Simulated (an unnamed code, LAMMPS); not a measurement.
**Amorphous Si (127 atoms): cost and accuracy of settings**

One fixed geometry of amorphous Si (127 atoms) is solved on a ladder of settings. A setting counts as converged where the r.m.s. difference of forces stays under 1 % of the r.m.s. force.

Program: the unnamed code. Level of theory: Kohn-Sham DFT, PBE, PAW (set soft_2), plane waves. Results are calculated unless marked as measured.

Measured values to set the calculation against. Si-Si coordination number quoted from the high-resolution X-ray diffraction study of Laaziri et al (as quoted in “Relationship between diffraction peak, network topology, and amorphous-forming ability in silicon and silica”, 2021, PMC8590056): number of Si about Si 3.9.

**1. Starting point**

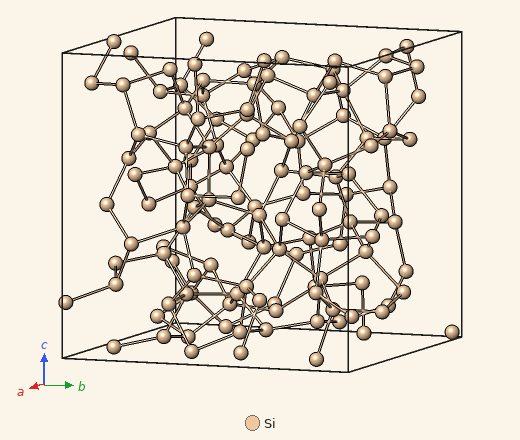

The cell as given, slightly off an axis (silicon light orange). Bonds to atoms that aren't drawn are left out. Some periodic images of atoms are drawn too.

The cell holds 127 atoms: 127 Si. Its edges and angles: a = 13.787 Å, b = 13.787 Å, c = 13.787 Å, α = 90.0°, β = 90.0°, γ = 90.0°. 127 atoms (127 Si) placed at random at 2.26 g/cm³, melted at 2500 K for 20 ps at fixed volume with the modified Tersoff potential (Kumagai, Izumi, Hara and Sakai, Comput. Mater. Sci. 39, 457 (2007)). Quenched from 2500 K to 300 K at 10 K/ps and fixed volume, held 5 ps.

What the set-up can't give: The quench rate of 10 K/ps far exceeds what a furnace or splat quench reaches, so expect more defects and frozen-in strain than in a real sample. The starting topology of bonds comes from the classical model, and needn't be the one that DFT or experiment would give. Only the Γ point is sampled in the main run, in a cell whose shortest periodic width is 14 Å.

**2. The classical run that made the cell**

A classical potential makes the cell.

This step: classical MD, modified Tersoff potential (Kumagai, Izumi, Hara and Sakai, Comput. Mater. Sci. 39, 457 (2007)) (LAMMPS 22 Jul 2025 - Update 4).

Input file in.lmp:

```
# melt-quench of Si127
units metal
atom_style atomic
boundary p p p
region box block 0 13.7871 0 13.7871 0 13.7871
create_box 1 box
mass 1 28.0850   # Si
create_atoms 1 random 127 607586 NULL overlap 1.97 maxtry 2000
pair_style tersoff/mod
pair_coeff * * Si.tersoff.mod Si
neigh_modify delay 0 every 1 check yes
thermo_style custom step time temp pe press density
thermo_modify norm yes
timestep 0.001
thermo 100
min_style cg
minimize 1e-4 1e-4 200 2000
reset_timestep 0
velocity all create 2500 607587 mom yes dist gaussian
fix lim all nve/limit 0.05
fix lan all langevin 2500 2500 0.1 607588 zero yes
thermo 500
run 1000 post no
unfix lim
unfix lan
thermo 3333
fix md all nvt temp 2500 2500 0.1
run 20000 post no
unfix md
thermo 22000
fix md all nvt temp 2500 300 0.1
run 220000 post no
unfix md
thermo 2500
fix md all nvt temp 300 300 0.1
run 5000 post no
unfix md
write_dump all custom glass.dump id type xs ys zs modify sort id
```

On the command line:

```
$ lmp -in in.lmp -log none -nocite
```

Numbers of over 12 decimals in the logs are rounded to 6 here.

Log:

```text
LAMMPS (22 Jul 2025 - Update 4)
Created orthogonal box = (0 0 0) to (13.7871 13.7871 13.7871)
Created 127 atoms
   Step          Time           Temp          PotEng         Press         Density
         0   0              0             -2.9520191      63733.004      2.26
        82   0.082          0             -4.1722698     -26982.194      2.26
Minimization stats:
  Stopping criterion = energy tolerance
  Energy initial, next-to-last, final =
     -2.95201914346912  -4.17191155528507  -4.17226978431897
  Force two-norm initial, final = 70.377646 0.90482589
  Iterations, force evaluations = 82 120
   Step          Time           Temp          PotEng         Press         Density
         0   0              2500          -4.1722698     -10387.261      2.26
       500   0.5            2489.0077     -3.7658445     -10180.309      2.26
[... 5 lines left out ...]
      6666   6.666          2561.8851     -3.8291143     -24337.951      2.26
      9999   9.999          2203.8353     -3.8216291     -21022.473      2.26
     13332   13.332         2545.3025     -3.7928313     -19753.688      2.26
     16665   16.665         2433.115      -3.8009263     -3884.0684      2.26
     19998   19.998         2465.5175     -3.7989716     -5904.1543      2.26
[... 1 line left out ...]
   Step          Time           Temp          PotEng         Press         Density
[... 12 lines left out ...]
   Step          Time           Temp          PotEng         Press         Density
    241000   241            360.30767     -4.3631886     -14747.934      2.26
    242500   242.5          283.53564     -4.3596933     -13863.252      2.26
    245000   245            294.4479      -4.360292      -14850.675      2.26
    246000   246            285.43397     -4.3585023     -14650.696      2.26
```

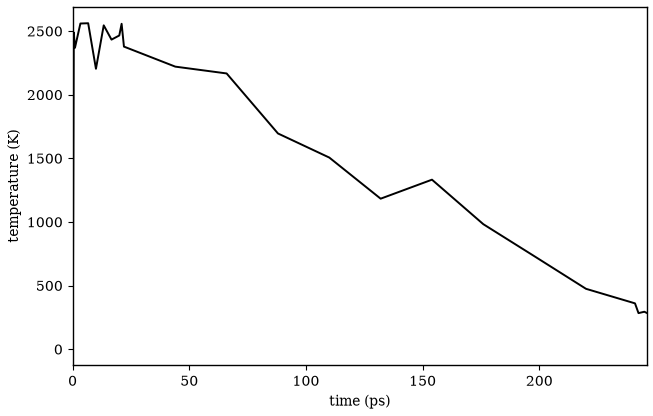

Temperature against time.

**3. Plane-wave single point**

This run is the reference for what follows, at a cutoff of 420 eV.

Input file input.yaml:

```yaml
crystal:
  lattice:
    - [13.7871, 0.0, 0.0]
    - [0.0, 13.7871, 0.0]
    - [0.0, 0.0, 13.7871]
  atoms:
    - { symbol: Si, position: [0.315, 0.03086, 0.42704] }
    - { symbol: Si, position: [0.13345, 0.41207, 0.73895] }
    - { symbol: Si, position: [0.61827, 0.65031, 0.69708] }
    - { symbol: Si, position: [0.39799, 0.34713, 0.12447] }
    - { symbol: Si, position: [0.5145, 0.57362, 0.58582] }
    - { symbol: Si, position: [0.9832, 0.64075, 0.71319] }
    - { symbol: Si, position: [0.51322, 0.86828, 0.33341] }
    - { symbol: Si, position: [0.9149, 0.85319, 0.24427] }
    - { symbol: Si, position: [0.39329, 0.9997, 0.93026] }
    - { symbol: Si, position: [0.63027, 0.75676, 0.25354] }
    - { symbol: Si, position: [0.40258, 0.9784, 0.693] }
    - { symbol: Si, position: [0.74968, 0.75272, 0.61357] }
    - { symbol: Si, position: [0.82538, 0.3031, 0.1717] }
    - { symbol: Si, position: [0.98929, 0.4596, 0.98314] }
    - { symbol: Si, position: [0.59068, 0.95415, 0.4638] }
    - { symbol: Si, position: [0.49175, 0.19342, 0.57839] }
    - { symbol: Si, position: [0.07962, 0.30181, 0.62289] }
    - { symbol: Si, position: [0.94658, 0.66902, 0.2145] }
    - { symbol: Si, position: [0.86778, 0.85502, 0.41245] }
    - { symbol: Si, position: [0.1203, 0.06473, 0.79577] }
    - { symbol: Si, position: [0.4307, 0.44542, 0.85343] }
    - { symbol: Si, position: [0.74456, 0.27597, 0.92953] }
    - { symbol: Si, position: [0.27181, 0.45869, 0.09257] }
    - { symbol: Si, position: [0.35381, 0.88393, 0.13778] }
    - { symbol: Si, position: [0.27334, 0.48053, 0.92319] }
    - { symbol: Si, position: [0.8647, 0.13396, 0.23302] }
    - { symbol: Si, position: [0.88098, 0.21892, 0.72905] }
    - { symbol: Si, position: [0.60762, 0.53332, 0.44745] }
    - { symbol: Si, position: [0.85243, 0.09737, 0.49136] }
    - { symbol: Si, position: [0.01733, 0.05966, 0.53746] }
    - { symbol: Si, position: [0.13566, 0.80288, 0.49729] }
    - { symbol: Si, position: [0.21612, 0.89126, 0.23486] }
    [... 89 atom lines left out ...]
    - { symbol: Si, position: [0.35316, 0.6085, 0.34707] }
    - { symbol: Si, position: [0.87388, 0.38175, 0.69516] }
    - { symbol: Si, position: [0.84879, 0.58751, 0.82397] }
    - { symbol: Si, position: [0.04089, 0.12419, 0.9396] }
    - { symbol: Si, position: [0.48856, 0.50239, 0.32829] }
    - { symbol: Si, position: [0.24106, 0.52323, 0.64683] }
kpoints:
  mp_grid: { grid: [1, 1, 1] }
hamiltonian:
  xc: pbe
scf:
  occupations: { method: fermi_dirac, width: 0.05 }
output:
  forces: true
  stress: true
  populations: true
  dos:
    method: { smearing: { sigma: 0.08 } }
    de: 0.1
    projected: { site_lists: { Si: [Si] } }
  eigenvalues: true
  write_density: true
  write_potential: true
  volumetric_format: npy
```

On the command line:

```
$ dft run input.yaml --threads 4 --pin off --max-ram 8192MiB --backend cpu --events-out ev --progress --plain --runs-dir out
```

Log:

```text
Engine: dft, aarch64-unknown-linux-gnu
Pseudopotentials: kind: paw
Pseudopotential: Si, paw, valence charge 4, recommended cutoff 420 eV (normal), Si.paw
Functional definition: PBE
  parameter kappa = 0.804
  parameter beta = 0.066725
  exchange = pbe_x(kappa = kappa, mu = beta*pi^2/3)
  correlation = pbe_c(beta = beta)
Crystal: 127 atoms, lattice volume = 2620.709 Å³
Basis set: ecut = 420 eV, 51219 PW (Γ), exchange–correlation on 192×192×192 points (8 copies of the dense FFT grid, shifted against one another)
Bands: 381, of which v1, the nominal top of the filled ones, is band 254 counted from 1 (253 counted from 0)
Symmetry: 1 space group operations
Space group: P1 (ITA 1), of the structure as read, at distance tolerance 1.4e-4 Å
k-points: 1
Non-local potential: Si, projectors of the file, l = 0: 2, l = 1: 2, l = 2: 2
PAW form: soft (Blöchl's): semilocal exchange-correlation on the pseudo side does not see the compensation charge
PAW one-centre angular grid: Si, 110 points (default); XC on 64 Gauss nodes
Initial density: superposition of atomic densities (neutral atoms: chi_scale 0, normalization atom), corrected by the library's trained network
Initial wavefunctions: pseudopotential atomic-orbital guess
Functional: x = pbe(κ = 0.804, μ = 0.219515), c = pbe(β = 0.066725)
SCF iter   1: F=—  HF=-80716.327510 eV  |F-HF|=—  |Δ(HF+E_count)|=         —  Δρ=3.16e-3  dr2=8.79e-1  ethr=1.77e-3  ⟨swp⟩=6.0  Hψ=1760  notcnv=0  defer=60
preconditioner: auto → Resta (q_TF=auto, 2.076 Å⁻¹)  ε∞=5.7  [insulator: Δε(μ)=0.134 eV  Ē_g=7.519 eV  σ=0.050 eV  W_gap=0.58  n_scr=388 (ndim 8)  ℏωp=16.3 eV  f_vac=0.000  D(μ)=17.65/eV (n_scr^D=56)  ε∞_Penn≈5.7]
SCF iter   2: F=—  HF=-80716.235861 eV  |F-HF|=—  |Δ(HF+E_count)|=   9.16e-2  Δρ=1.68e-3  dr2=1.69e-1  ethr=1.73e-4  ⟨swp⟩=2.0  Hψ=444  notcnv=0  defer=72
SCF iter   3: F=—  HF=-80716.217257 eV  |F-HF|=—  |Δ(HF+E_count)|=   1.86e-2  Δρ=3.58e-4  dr2=5.47e-3  ethr=3.34e-5  ⟨swp⟩=3.0  Hψ=630  notcnv=0  defer=72
SCF iter   4: F=—  HF=-80716.218546 eV  |F-HF|=—  |Δ(HF+E_count)|=   1.29e-3  Δρ=1.13e-4  dr2=9.33e-4  ethr=1.08e-6  ⟨swp⟩=3.0  Hψ=592  notcnv=0  defer=72
SCF iter   5: F=—  HF=-80716.218828 eV  |F-HF|=—  |Δ(HF+E_count)|=   2.83e-4  Δρ=4.23e-5  dr2=2.09e-4  ethr=1.84e-7  ⟨swp⟩=2.0  Hψ=413  notcnv=0  defer=72
SCF iter   6: F=—  HF=-80716.218855 eV  |F-HF|=—  |Δ(HF+E_count)|=   2.64e-5  Δρ=1.42e-5  dr2=2.11e-5  ethr=4.11e-8  ⟨swp⟩=2.0  Hψ=383  notcnv=0  defer=72
SCF iter   7: F=—  HF=-80716.219497 eV  |F-HF|=—  |Δ(HF+E_count)|=   6.43e-4  Δρ=5.37e-6  dr2=2.98e-6  ethr=4.15e-9  ⟨swp⟩=2.0  Hψ=565  notcnv=0  defer=88
SCF iter   8: F=—  HF=-80716.219499 eV  |F-HF|=—  |Δ(HF+E_count)|=   1.09e-6  Δρ=1.79e-6  dr2=3.72e-7  ethr=5.87e-10  ⟨swp⟩=2.0  Hψ=424  notcnv=0  defer=88
SCF iter   9: F=-80716.219499 eV  HF=-80716.219499 eV  |F-HF|=1.92e-8  |Δ(HF+E_count)|=   1.58e-7  Δρ=6.83e-7  dr2=5.89e-8  ethr=1.97e-11  ⟨swp⟩=19.0  Hψ=3203  notcnv=0
SCF 1 converged in 9 iterations: F = -80716.219499 eV  dr2 = 5.89e-8
  greatest PAW one-centre occupation: 0.662 electrons in one spin orbital (limit 2), on the Si atom at site 36 (counted from 0), in its partial waves of l = 0
SCF converged after 9 iterations
Free energy (F): -80716.219499 eV
Harris-Foulkes:  -80716.219499 eV  (|F-HF|=1.92e-8)
Internal energy: -80716.038010 eV  (E = F + TS)
E sigma→0 (E₀):  -80716.128754 eV
Entropy (-TS):   -0.181489 eV (-1.429 meV/atom)
Fermi energy:    6.177007 eV
--- Per-component energies (eV) ---
  E_band       = 483.556118
  E_kinetic    = 5056.875857
  E_local      = -4002.756588  (includes V_loc(G=0)·N_el)
  E_nonlocal   = 3276.483170
  E_hartree    = 1174.386424
  E_xc         = -6979.345046
  E_vxc        = -5896.772939  (∫ρ·V_xc dr)
  E_paw        = -65106.319154  (= ΣΔE_a)
  E_vpaw       = -299.044804  (= ΣTr[D̂ρ^β])
  E_aug_tail   = 0.000801  (compensation charges beyond the density's cutoff)
  E_ewald      = -14135.363474
  E_smearing   = -0.181489  (= −TS)
  E_closure    = 0.000000  (closes the sum)
  Σ components = -80716.219499   (vs F -80716.219499, Δ=0.00e0)
--- Forces (eV/Å), atoms counted from 1 ---
  atom   1  Si     0.34536674     0.59724140     0.00808439
  atom   2  Si     0.03488904    -0.43173152    -0.21754299
  atom   3  Si     1.39566393    -0.05008556    -0.13860255
  atom   4  Si     0.29436039    -0.03846643    -0.66582511
  atom   5  Si    -0.79306261     0.48755427     0.60693558
  atom   6  Si    -0.28578361     0.71022553     1.28109940
  atom   7  Si     0.68786077    -0.54799034    -0.26473680
  atom   8  Si    -0.67010838    -1.00793333     0.21722774
  atom   9  Si    -0.61842140     0.91014650     0.15344105
  atom  10  Si    -0.29088128     0.94499038    -0.37838274
  atom  11  Si     0.34533708    -1.01667662    -0.29225482
  atom  12  Si    -1.17423029    -0.57181160     0.00283755
  atom  13  Si    -0.50780673    -0.72171372     0.01758506
  atom  14  Si     0.16660852    -0.41548452    -0.27624120
[...]
atom 126  Si    -0.12740370    -0.74974804     0.24413906
  atom 127  Si     0.02014642    -0.17295858     0.49182772
  max |Σ_I F_I| component: 1.39e-5 eV/Å
--- Stress (GPa, compression-positive) ---
       -1.540543       0.805082       1.726006
        0.805082      -0.275301      -0.804674
        1.726006      -0.804674       0.018545
  P = ⅓ Tr σ = -0.5991 GPa (-5.991 kbar)
--- Band table (eV) ---
  k-point 0: bands = ["-6.0651", "-5.5397", "-5.5087", "-5.4435", [... 365 levels ...], "9.7801", "9.8048", "9.8335", "9.8516", "9.9030", "9.9159", "9.9288", "9.9416", "9.9920", "9.9935", "10.0045", "10.0305"]
--- Löwdin populations: 127 sites ---
  site symbol       q [e]
     0     Si      3.9612
     1     Si      3.9161
     2     Si      3.9029
[...]
126     Si      3.9782
  spilling = 0.011190 (of n_electrons = 508.000000)
```

Run time: 48 s. Hardware: 4 threads of Arm Neoverse V1, shared host; peak memory 2.9 GiB.

The column dr2 measures how far the density is from self-consistency, as an energy; F and HF (Harris–Foulkes) agree once it is small.

Numbers from this run:

| Property | Result |
| --- | --- |
| free energy | -80716.2195 eV |
| free energy per atom | -635.5608 eV/atom |
| SCF cycles | 9 |
| pressure | -0.5991 GPa |
| r.m.s. force component | 0.506 eV/Å |
| longest force | 1.905 eV/Å |
| Fermi energy | 6.177 eV |
| levels partly filled by over 2 per cent | 4 |
| spilling of the projection | 0.01119 |

The r.m.s. force component of 0.51 eV/Å and the pressure of -0.60 GPa set the scale for the differences below.

**4. Dispersion D3(BJ)+ATM**

Semilocal functionals miss long-range dispersion, so a term for it is added. Such a term doesn't depend on the density, so the levels stay.

This step: Kohn-Sham DFT, PBE+D3(BJ) with three-body term, PAW (set soft_2), plane waves (unnamed code).

input.yaml, the sections that differ from step 3:

```yaml
hamiltonian:
  xc: pbe
  dispersion: d3bjatm
output:
  forces: true
  stress: true
  populations: intrinsic
  dos:
    method: { smearing: { sigma: 0.08 } }
    de: 0.1
    projected: { site_lists: { Si: [Si] } }
  eigenvalues: true
# crystal, kpoints, scf: as in step 3
```

Log:

```text
[...]
Crystal: 127 atoms, lattice volume = 2620.709 Å³
Basis set: ecut = 420 eV, 51219 PW (Γ), exchange–correlation on 192×192×192 points (8 copies of the dense FFT grid, shifted against one another)
Bands: 381, of which v1, the nominal top of the filled ones, is band 254 counted from 1 (253 counted from 0)
Symmetry: 1 space group operations
[...]
k-points: 1
[...]
SCF iter   1: F=—  HF=-80753.322103 eV  |F-HF|=—  |Δ(HF+E_count)|=         —  Δρ=3.16e-3  dr2=8.79e-1  ethr=1.77e-3  ⟨swp⟩=6.0  Hψ=1760  notcnv=0  defer=60
[...]
SCF iter   8: F=—  HF=-80753.214091 eV  |F-HF|=—  |Δ(HF+E_count)|=   1.09e-6  Δρ=1.79e-6  dr2=3.72e-7  ethr=5.87e-10  ⟨swp⟩=2.0  Hψ=424  notcnv=0  defer=88
SCF iter   9: F=-80753.214091 eV  HF=-80753.214091 eV  |F-HF|=1.92e-8  |Δ(HF+E_count)|=   1.58e-7  Δρ=6.83e-7  dr2=5.89e-8  ethr=1.97e-11  ⟨swp⟩=15.0  Hψ=2311  notcnv=0
WARN: dispersion: an atom stands within reach of a switch of its C6 between two reference coordination numbers of its element: through that C6 alone, e_disp changes by 0.025 eV or more while the distances to its neighbours run over a stretch of 0.05 Å that contains this geometry (sites counted from 0 in the run's list of atoms or, [...]
SCF 1 converged in 9 iterations: F = -80753.214091 eV  dr2 = 5.89e-8
[...]
SCF converged after 9 iterations
Free energy (F): -80753.214091 eV
[...]
Internal energy: -80753.032602 eV  (E = F + TS)
E sigma→0 (E₀):  -80753.123346 eV
Entropy (-TS):   -0.181489 eV (-1.429 meV/atom)
Fermi energy:    6.177007 eV
[...]
Σ components = -80753.214091   (vs F -80753.214091, Δ=0.00e0)
--- Forces (eV/Å), atoms counted from 1 ---
  atom   1  Si     0.27417763     0.53476113     0.10388467
  atom   2  Si     0.00417514    -0.43607143    -0.22315498
  atom   3  Si     1.40346700    -0.06934670    -0.06817560
  atom   4  Si     0.29697610    -0.04556494    -0.67064172
[...]
atom 127  Si    -0.02282470    -0.13819685     0.48751329
  max |Σ_I F_I| component: 1.31e-5 eV/Å
--- Stress (GPa, compression-positive) ---
       -3.357916       0.812256       1.689621
        0.812256      -2.038632      -0.831070
        1.689621      -0.831070      -1.796993
  P = ⅓ Tr σ = -2.3978 GPa (-23.978 kbar)
--- Band table (eV) ---
[...]
--- intrinsic populations: 127 sites ---
  site symbol       q [e]
     0     Si      4.0016
     1     Si      3.9605
     2     Si      3.9504
[...]
126     Si      4.0232
  spilling = -0.000000 (of n_electrons = 508.000000)
```

The job ended after 46 s (4 threads; peak memory 2.9 GiB).

The program notes that the dispersion model switches parameters near this geometry.

Forces differ from the reference by 36 meV/Å r.m.s., 7.1 % of their size; the pressure by -1.8 GPa. The program warns that the dispersion model switches parameters near this geometry, so part of the change in forces and pressure may be an artefact.

**5. Functional LDA**

LDA has no gradient correction and tends to overbind.

This step: Kohn-Sham DFT, LDA, PAW (set soft_2), plane waves (unnamed code).

input.yaml, the sections that differ from step 4:

```yaml
hamiltonian:
  xc: lda
output:
  forces: true
  stress: true
  populations: true
  dos:
    method: { smearing: { sigma: 0.1 } }
    de: 0.1
    projected: { site_lists: { Si: [Si] } }
  eigenvalues: true
# crystal, kpoints, scf: as in step 4
```

Log:

```text
[...]
Crystal: 127 atoms, lattice volume = 2620.709 Å³
Basis set: ecut = 420 eV, 51219 PW (Γ)
Bands: 381, of which v1, the nominal top of the filled ones, is band 254 counted from 1 (253 counted from 0)
Symmetry: 1 space group operations
[...]
k-points: 1
[...]
SCF iter   1: F=—  HF=-77266.731573 eV  |F-HF|=—  |Δ(HF+E_count)|=         —  Δρ=4.56e-3  dr2=1.03e0  ethr=1.77e-3  ⟨swp⟩=6.0  Hψ=1760  notcnv=0  defer=63
[...]
SCF iter   8: F=—  HF=-77266.529403 eV  |F-HF|=—  |Δ(HF+E_count)|=   2.31e-8  Δρ=9.17e-7  dr2=1.15e-7  ethr=2.75e-10  ⟨swp⟩=3.0  Hψ=472  notcnv=0  defer=88
SCF iter   9: F=-77266.529403 eV  HF=-77266.529403 eV  |F-HF|=7.74e-9  |Δ(HF+E_count)|=  3.93e-10  Δρ=3.08e-7  dr2=1.21e-8  ethr=1.97e-11  ⟨swp⟩=15.0  Hψ=2151  notcnv=0
SCF 1 converged in 9 iterations: F = -77266.529403 eV  dr2 = 1.21e-8
[...]
SCF converged after 9 iterations
Free energy (F): -77266.529403 eV
[...]
Internal energy: -77266.346848 eV  (E = F + TS)
E sigma→0 (E₀):  -77266.438125 eV
Entropy (-TS):   -0.182555 eV (-1.437 meV/atom)
Fermi energy:    5.958502 eV
[...]
Σ components = -77266.529403   (vs F -77266.529403, Δ=0.00e0)
--- Forces (eV/Å), atoms counted from 1 ---
  atom   1  Si     0.33244146     0.55827676     0.03962496
  atom   2  Si     0.02025974    -0.45155155    -0.23098577
  atom   3  Si     1.32070798    -0.10262482    -0.10703221
  atom   4  Si     0.30313420    -0.06235102    -0.60543473
[...]
atom 127  Si     0.01253734    -0.18118767     0.47594158
  max |Σ_I F_I| component: 6.76e-5 eV/Å
--- Stress (GPa, compression-positive) ---
       -4.730268       0.775683       1.688332
        0.775683      -3.463333      -0.806515
        1.688332      -0.806515      -3.172437
  P = ⅓ Tr σ = -3.7887 GPa (-37.887 kbar)
--- Band table (eV) ---
[...]
--- Löwdin populations: 127 sites ---
  site symbol       q [e]
     0     Si      3.9624
     1     Si      3.9178
     2     Si      3.9049
[...]
126     Si      3.9798
  spilling = 0.010930 (of n_electrons = 508.000000)
```

Elapsed: 44 s, on 4 threads; peak memory 2.7 GiB; 2.9 min of CPU time.

Forces differ from the reference by 34 meV/Å r.m.s., 6.8 % of their size; the pressure by -3.2 GPa.

(Part 1 of 3 ends here.)

[Logs are printed without paths, hosts, clocks, repeated set-up lines and the standing remarks that a program may print on its own settings, such as how far it seeks lower states.]

[Hosts, paths, dates, database ids (printed as entryN), source tags and the programs' standing remarks are cut or masked in the printed files.]
